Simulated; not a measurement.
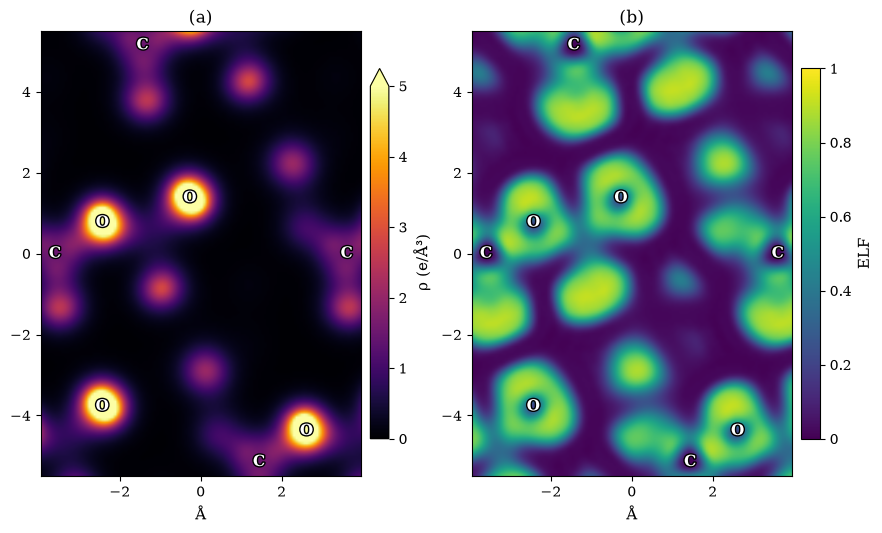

Figure 1: CO$_{2}$. (a) valence charge density (pseudo); (b) electron localisation function on the (111) plane of the conventional cell.

Space group I-42d; a structure from a database of computed crystals, not necessarily the ambient phase; computed pressure about −8 GPa in this cell.

The calculation used DFT r2SCAN, scalar-relativistic, plane waves, PAW.

In a PAW calculation such maps are meaningful between the atoms, not at the nuclei.

```
C O
1.0
     3.94945    0.00000    0.00000
     0.00000    3.94945    0.00000
     0.00000    0.00000    6.02812
C O
4 8
Direct
  0.00000 0.50000 0.25000
  0.50000 0.00000 0.75000
  0.00000 0.00000 0.00000
  0.50000 0.50000 0.50000
  0.75000 0.33480 0.37500
  0.25000 0.83480 0.87500
  0.25000 0.66520 0.37500
  0.75000 0.16520 0.87500
  0.16520 0.25000 0.12500
  0.66520 0.75000 0.62500
  0.33480 0.25000 0.62500
  0.83480 0.75000 0.12500
```

> Describe what can be read from this map.

The section cuts through C and O sites. Atoms just off the plane (C, 0.6 Å away and O, 0.5 Å away) can leave unmarked features too. C–O (1.40 Å): the density is about 2.2 e/Å³ at the midpoint; the ELF peaks at about 0.90 between the atoms, as expected for a polar covalent bond. Between the atoms the lowest density in this plane is 0.02 e/Å³. The ELF also peaks beside O, away from the bonds: lone-pair regions.

> Metal or insulator at this level of theory?

It is gapped, with a Kohn–Sham gap of 8.5 eV on the k-point mesh (the band edges may lie off the mesh, which would make the gap smaller).

Timing: the r2SCAN single point behind this (6 atoms in its input) took 7.4 s of wall time on 2 threads of virtual AMD Turin (Zen 5), with a peak memory of 0.52 GiB. The command was `dft run input.yaml --threads 2 --pin off --max-ram 5120MiB --backend cpu --events-out ev --progress --plain --runs-dir out`. The host was shared, and the program was a development build.
